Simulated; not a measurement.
# Mn3PdN: single-point calculation (part 1 of 2)

System: Mn3PdN (5 atoms in the cell).
Method: DFT r2SCAN, scalar-relativistic, plane waves, PAW, spin-polarised.

The structure derives from an entry of the Crystallography Open Database. Figures and captions count atoms from 1; the log counts them from 0 in places.

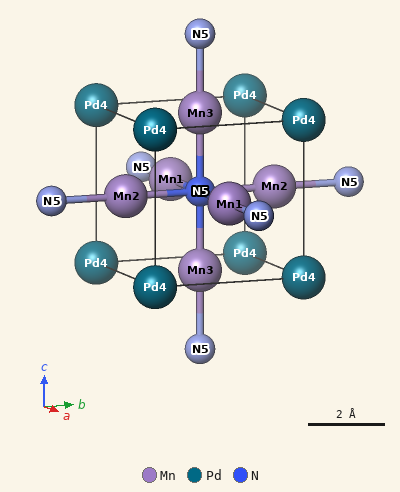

Fig. 1: The input geometry (ball-and-stick view of the cell of the calculation, seen slightly off an axis; neighbours outside the cell are drawn fainter; atoms are numbered from 1 in the order of the input).

### Input file
```yaml
crystal:
  lattice:
    - [4.2283184468, 0.0, 0.0]
    - [0.0, 4.2283184468, 0.0]
    - [0.0, 0.0, 4.2283184468]
  atoms:
    - { symbol: Mn, position: [0.0, 0.5, 0.5], spin: 3.27 }
    - { symbol: Mn, position: [0.5, 0.0, 0.5], spin: 3.27 }
    - { symbol: Mn, position: [0.5, 0.5, 0.0], spin: 3.27 }
    - { symbol: Pd, position: [0.0, 0.0, 0.0], spin: 0.34 }
    - { symbol: "N", position: [0.5, 0.5, 0.5], spin: -0.09 }
magnetization:
  spin_polarized: true
basis:
  ecutwfc: 500
  fft_grid_basis: typed
kpoints:
  mp_grid: { grid: [6, 6, 6] }
hamiltonian:
  xc: r2scan
  pseudopotentials: { kind: paw }
scf:
  occupations: { method: gaussian, width: 0.05 }
output:
  forces: true
  stress: true
  eigenvalues: true
  bader: true
  write_density: true
  volumetric_format: npy
  populations: true
  elf: true
```

Run on 2 threads of Intel Xeon @ 2.50GHz (Skylake/Cascade Lake), 189 GiB of memory available, shared host.

Launch command:
```bash
dft run input.yaml --threads 2 --pin off --max-ram 4096MiB --backend cpu --events-out ev --progress --plain --runs-dir out
```

### Log
```
Engine: dft, x86_64-unknown-linux-gnu
Pseudopotentials: kind: paw
Pseudopotential: Mn, paw, valence charge 15, recommended cutoff 500 eV (meta_gga), Mn.paw
Pseudopotential: Pd, paw, valence charge 18, recommended cutoff 500 eV (meta_gga), Pd.paw
Pseudopotential: N, paw, valence charge 5, recommended cutoff 500 eV (meta_gga), N.paw
Functional definition: r2SCAN
  parameter k0 = 0.174
  parameter k1 = 0.065
  parameter a1 = 4.9479
  exchange = r2scan_x(k0 = k0, k1 = k1, a1 = a1)
  correlation = r2scan_c
Crystal: 5 atoms, lattice volume = 75.597 Å³
Basis set: ecut = 500 eV, 1935 PW (Γ), exchange–correlation on 128×128×128 points (64 copies of the dense FFT grid, shifted against one another)
Bands: 47, of which v1, the nominal top of the filled ones, is band 34 counted from 1 (33 counted from 0)
Symmetry: 48 space group operations
Space group: Pm-3m (ITA 221), of the structure as read, at distance tolerance 4.2e-5 Å
Magnetic group: BNS 221.92 (UNI 1594), of the structure as read, at distance tolerance 4.2e-5 Å
k-points: 20 of 216
Non-local potential: Mn, projectors of the file, l = 0: 3, l = 1: 2, l = 2: 3, l = 3: 1
Non-local potential: Pd, projectors of the file, l = 0: 2, l = 1: 2, l = 2: 2, l = 3: 1
Non-local potential: N, projectors of the file, l = 0: 2, l = 1: 2, l = 2: 1
PAW form: soft (Blöchl's): semilocal exchange-correlation on the pseudo side does not see the compensation charge
PAW frozen core: Mn, regenerated for the run's functional (the file was generated under x = pbe(κ = 0.804, μ = 0.2195149727645171), c = pbe(β = 0.06672455060314922))
PAW frozen core: Pd, regenerated for the run's functional (the file was generated under x = pbe(κ = 0.804, μ = 0.2195149727645171), c = pbe(β = 0.06672455060314922))
PAW frozen core: N, regenerated for the run's functional (the file was generated under x = pbe(κ = 0.804, μ = 0.2195149727645171), c = pbe(β = 0.06672455060314922))
PAW one-centre angular grid: Mn, 590 points (default); XC on 160 Gauss nodes
PAW one-centre angular grid: Pd, 590 points (default); XC on 160 Gauss nodes
PAW one-centre angular grid: N, 302 points (default); XC on 160 Gauss nodes
Initial density: superposition of atomic densities (chi_scale 0.1, normalization cell, long waves kept (reshape's long-wave potential 0.01 eV rms))
Starting moments: Σ|m| = 10.24 μB on 5 of 5 sites
Initial wavefunctions: pseudopotential atomic-orbital guess
Functional: x = r2scan, c = r2scan; τ floored in thin density (d = 2e-4 eV/Å³)
SCF iter   1: F=—  HF=-19083.363069 eV  |F-HF|=—  |Δ(HF+E_count)|=         —  Δρ=1.41e-1 (↑1.41e-1 ↓1.21e-1)  dr2=7.96e1  dr2_τ=6.16e-1  dr2_m=1.14e0  M=10.468 μB ∫|m|=10.949 μB  β_m=1.00  ethr=3.10e-3  ⟨swp⟩=5.8  Hψ=5961  notcnv=0  defer=6
Mixer restart at iter 1: flushing history
preconditioner: auto → Kerker (q_TF=auto, 2.681 Å⁻¹)  [metal: Δε(μ)=0.011 eV  Ē_g=6.940 eV  σ=0.050 eV  W_gap=0.13  n_scr=26 (ndim 8)  ℏωp=25.6 eV  f_vac=0.000  D(μ)=8.31/eV (n_scr^D=122)]
spin=Collinear: Kerker preconditioning applied to the charge; magnetization (m = ρ↑ − ρ↓) channel mixes plain (no charge-response kernel on spin).
SCF iter   2: F=—  HF=-19080.938026 eV  |F-HF|=—  |Δ(HF+E_count)|=    2.43e0  Δρ=2.53e-2 (↑2.53e-2 ↓1.92e-2)  dr2=8.44e-1  dr2_τ=3.19e-1  dr2_m=1.12e-1  M=10.879 μB ∫|m|=11.663 μB  β_m=1.00  ethr=3.10e-3  ⟨swp⟩=3.1  Hψ=4356  notcnv=0  defer=117  κ⁻¹=1.0e0(r=1)
SCF iter   3: F=—  HF=-19081.983743 eV  |F-HF|=—  |Δ(HF+E_count)|=    1.05e0  Δρ=1.45e-2 (↑1.45e-2 ↓1.32e-2)  dr2=3.03e-1  dr2_τ=5.04e-3  dr2_m=3.29e-2  M=11.150 μB ∫|m|=12.048 μB  β_m=1.00  ethr=1.24e-3  ⟨swp⟩=2.1  Hψ=2708  notcnv=0  defer=116  κ⁻¹=5.7e-3(r=2)
SCF iter   4: F=—  HF=-19082.867690 eV  |F-HF|=—  |Δ(HF+E_count)|=   8.84e-1  Δρ=1.07e-2 (↑1.07e-2 ↓8.63e-3)  dr2=1.19e-1  dr2_τ=2.41e-3  dr2_m=2.39e-2  M=11.506 μB ∫|m|=12.434 μB  β_m=1.00  ethr=4.46e-4  ⟨swp⟩=2.1  Hψ=2677  notcnv=0  defer=113  κ⁻¹=1.1e-3(r=3)
SCF iter   5: F=—  HF=-19083.606807 eV  |F-HF|=—  |Δ(HF+E_count)|=         —  Δρ=1.51e-2 (↑1.51e-2 ↓1.18e-2)  dr2=1.63e-1  dr2_τ=2.73e-3  dr2_m=9.40e-2  M=11.943 μB ∫|m|=12.919 μB  β_m=1.00  ethr=1.74e-4  ⟨swp⟩=2.0  Hψ=2357  notcnv=0  defer=111
Mixer restart at iter 5: flushing history
SCF iter   6: F=—  HF=-19083.774602 eV  |F-HF|=—  |Δ(HF+E_count)|=   1.68e-1  Δρ=6.35e-3 (↑5.84e-3 ↓6.35e-3)  dr2=1.13e-1  dr2_τ=9.91e-4  dr2_m=2.46e-3  M=11.980 μB ∫|m|=13.004 μB  β_m=1.00  ethr=1.74e-4  ⟨swp⟩=2.0  Hψ=2491  notcnv=0  defer=111  κ⁻¹=1.0e0(r=1)
SCF iter   7: F=—  HF=-19084.039779 eV  |F-HF|=—  |Δ(HF+E_count)|=   2.65e-1  Δρ=5.14e-3 (↑4.68e-3 ↓5.14e-3)  dr2=8.41e-2  dr2_τ=4.74e-4  dr2_m=1.05e-3  M=12.010 μB ∫|m|=13.067 μB  β_m=1.00  ethr=1.66e-4  ⟨swp⟩=2.1  Hψ=2961  notcnv=0  defer=109  κ⁻¹=7.0e-2(r=2)
SCF iter   8: F=—  HF=-19084.254151 eV  |F-HF|=—  |Δ(HF+E_count)|=   2.14e-1  Δρ=3.35e-3 (↑3.35e-3 ↓3.34e-3)  dr2=4.87e-2  dr2_τ=1.41e-4  dr2_m=5.81e-4  M=12.089 μB ∫|m|=13.163 μB  β_m=1.00  ethr=1.24e-4  ⟨swp⟩=2.3  Hψ=3844  notcnv=0  defer=101  κ⁻¹=1.1e-2(r=3)
SCF iter   9: F=—  HF=-19084.273907 eV  |F-HF|=—  |Δ(HF+E_count)|=   1.98e-2  Δρ=2.58e-3 (↑2.58e-3 ↓2.12e-3)  dr2=5.09e-3  dr2_τ=2.03e-4  dr2_m=2.32e-3  M=12.111 μB ∫|m|=13.179 μB  β_m=1.00  ethr=7.16e-5  ⟨swp⟩=2.1  Hψ=3125  notcnv=0  defer=102  κ⁻¹=2.7e-3(r=4)
SCF iter  10: F=—  HF=-19084.278886 eV  |F-HF|=—  |Δ(HF+E_count)|=   4.98e-3  Δρ=1.28e-3 (↑1.28e-3 ↓9.90e-4)  dr2=2.14e-3  dr2_τ=3.37e-5  dr2_m=1.39e-4  M=12.099 μB ∫|m|=13.177 μB  β_m=1.00  ethr=7.49e-6  ⟨swp⟩=1.5  Hψ=2149  notcnv=0  defer=102  κ⁻¹=2.5e-3(r=5)
SCF iter  11: F=—  HF=-19084.279531 eV  |F-HF|=—  |Δ(HF+E_count)|=   6.44e-4  Δρ=6.95e-4 (↑6.95e-4 ↓5.32e-4)  dr2=5.28e-4  dr2_τ=1.06e-5  dr2_m=8.11e-5  M=12.095 μB ∫|m|=13.187 μB  β_m=1.00  ethr=3.15e-6  ⟨swp⟩=2.1  Hψ=2989  notcnv=0  defer=102  κ⁻¹=1.1e-3(r=6)
SCF iter  12: F=—  HF=-19084.280572 eV  |F-HF|=—  |Δ(HF+E_count)|=   1.04e-3  Δρ=3.11e-4 (↑2.39e-4 ↓3.11e-4)  dr2=1.18e-4  dr2_τ=2.88e-6  dr2_m=1.17e-5  M=12.097 μB ∫|m|=13.192 μB  β_m=1.00  ethr=7.76e-7  ⟨swp⟩=2.0  Hψ=3149  notcnv=0  defer=102  κ⁻¹=3.5e-4(r=7)
SCF iter  13: F=—  HF=-19084.280753 eV  |F-HF|=—  |Δ(HF+E_count)|=   1.81e-4  Δρ=1.64e-4 (↑1.64e-4 ↓1.05e-4)  dr2=2.40e-5  dr2_τ=5.79e-7  dr2_m=4.94e-6  M=12.097 μB ∫|m|=13.188 μB  β_m=1.00  ethr=1.73e-7  ⟨swp⟩=2.0  Hψ=3172  notcnv=0  defer=102  κ⁻¹=8.4e-5(r=8)
SCF iter  14: F=—  HF=-19084.280778 eV  |F-HF|=—  |Δ(HF+E_count)|=   2.54e-5  Δρ=7.03e-5 (↑6.19e-5 ↓7.03e-5)  dr2=7.19e-6  dr2_τ=1.31e-7  dr2_m=2.63e-7  M=12.098 μB ∫|m|=13.187 μB  β_m=1.00  ethr=3.53e-8  ⟨swp⟩=2.0  Hψ=2598  notcnv=0  defer=102  κ⁻¹=2.1e-5(r=8)
SCF iter  15: F=—  HF=-19084.280806 eV  |F-HF|=—  |Δ(HF+E_count)|=   2.83e-5  Δρ=5.64e-5 (↑5.64e-5 ↓3.62e-5)  dr2=2.41e-6  dr2_τ=7.18e-8  dr2_m=9.13e-7  M=12.098 μB ∫|m|=13.186 μB  β_m=1.00  ethr=1.06e-8  ⟨swp⟩=2.0  Hψ=3206  notcnv=0  defer=102  κ⁻¹=7.3e-6(r=8)
SCF iter  16: F=—  HF=-19084.280807 eV  |F-HF|=—  |Δ(HF+E_count)|=   3.76e-7  Δρ=1.87e-5 (↑1.87e-5 ↓1.67e-5)  dr2=9.51e-7  dr2_τ=7.02e-9  dr2_m=1.31e-8  M=12.098 μB ∫|m|=13.187 μB  β_m=1.00  ethr=3.55e-9  ⟨swp⟩=2.5  Hψ=3280  notcnv=0  defer=102  κ⁻¹=5.0e-6(r=8)
SCF iter  17: F=—  HF=-19084.280810 eV  |F-HF|=—  |Δ(HF+E_count)|=   2.82e-6  Δρ=1.01e-5 (↑1.01e-5 ↓9.38e-6)  dr2=3.44e-7  dr2_τ=2.33e-9  dr2_m=8.75e-9  M=12.098 μB ∫|m|=13.187 μB  β_m=1.00  ethr=1.40e-9  ⟨swp⟩=2.0  Hψ=3204  notcnv=0  defer=102  κ⁻¹=3.4e-5(r=8)
SCF iter  18: F=—  HF=-19084.280810 eV  |F-HF|=—  |Δ(HF+E_count)|=   4.01e-7  Δρ=7.03e-6 (↑5.72e-6 ↓7.03e-6)  dr2=8.06e-8  dr2_τ=1.59e-9  dr2_m=1.16e-9  M=12.098 μB ∫|m|=13.187 μB  β_m=1.00  ethr=5.06e-10  ⟨swp⟩=2.0  Hψ=3204  notcnv=0  defer=102  κ⁻¹=1.4e-5(r=8)
SCF iter  19: F=—  HF=-19084.280810 eV  |F-HF|=—  |Δ(HF+E_count)|=   6.25e-8  Δρ=4.05e-6 (↑3.53e-6 ↓4.05e-6)  dr2=2.06e-8  dr2_τ=5.22e-10  dr2_m=2.58e-10  M=12.098 μB ∫|m|=13.187 μB  β_m=1.00  ethr=1.18e-10  ⟨swp⟩=2.5  Hψ=3237  notcnv=0  defer=102  κ⁻¹=1.1e-5(r=8)
SCF iter  20: F=-19084.280810 eV  HF=-19084.280810 eV  |F-HF|=2.73e-9  |Δ(HF+E_count)|=   3.95e-8  Δρ=2.97e-6 (↑2.97e-6 ↓2.33e-6)  dr2=2.28e-8  dr2_τ=3.94e-10  dr2_m=4.02e-10  M=12.098 μB ∫|m|=13.187 μB  ethr=3.02e-11  ⟨swp⟩=8.3  Hψ=7100  notcnv=0
SCF 1 converged in 20 iterations: F = -19084.280810 eV  dr2 = 2.28e-8
  greatest PAW one-centre occupation: 1.004 electrons in one spin orbital (limit 2), on the Mn atom at site 1 (counted from 0), in its partial waves of l = 1
```

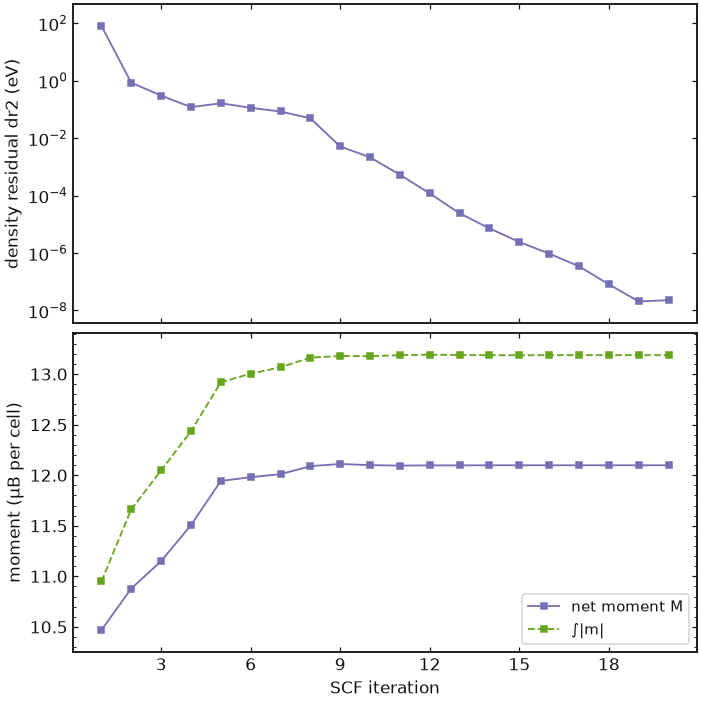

Fig. 2: Convergence of the self-consistent field: density residual dr2 and magnetic moment against the SCF iteration. The residual falls almost steadily, with no more than small rises. The net moment goes from 10.5 to 12.1 μB per cell.

The run behind this (5 atoms in its input) took 79 s (wall time) on 2 threads of Intel Xeon at 2.5 GHz (Skylake/Cascade Lake). The machine was shared with other jobs. The program was a development build.
